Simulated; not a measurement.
# RbBr: phonon dispersion

RbBr, cubic, space group Fm3̄m (No. 225), with a = 6.668 Å. The phonons were computed with LDA by density-functional perturbation theory on 4 × 4 × 4 wavevectors, at the computed lattice constants. The density of states beside it is slightly smoothed.

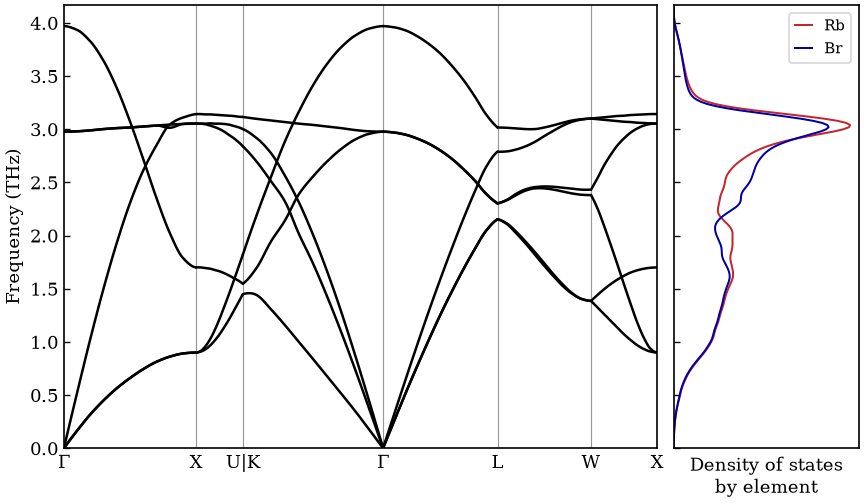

With two atoms in the primitive cell there are six branches, three of them acoustic. The highest frequency on these lines is 3.97 THz, at Γ. The zero-point energy comes to 14.2 meV per atom. The LO–TO splitting is included. It puts the highest mode at Γ, approached from X, at 3.97 THz; without it all modes there would lie at 2.98 THz or below.

```
point                   frequencies (THz)
    Γ          0.00 (3×), 2.98 (2×), 3.97
    X    0.90 (2×), 1.70, 3.05 (2×), 3.14
 U, K  1.45, 1.55, 1.82, 2.84, 3.00, 3.11
    L    2.15 (2×), 2.30 (2×), 2.79, 3.02
    W    1.39 (2×), 2.38, 2.43, 3.10 (2×)
```

Measured cost: 71 s on 4 threads of Arm Neoverse V2, shared host (DFPT phonons, LDA, RbBr, 2 atoms, k-mesh 8×8×8, cutoff 420 eV, q-mesh 4×4×4).
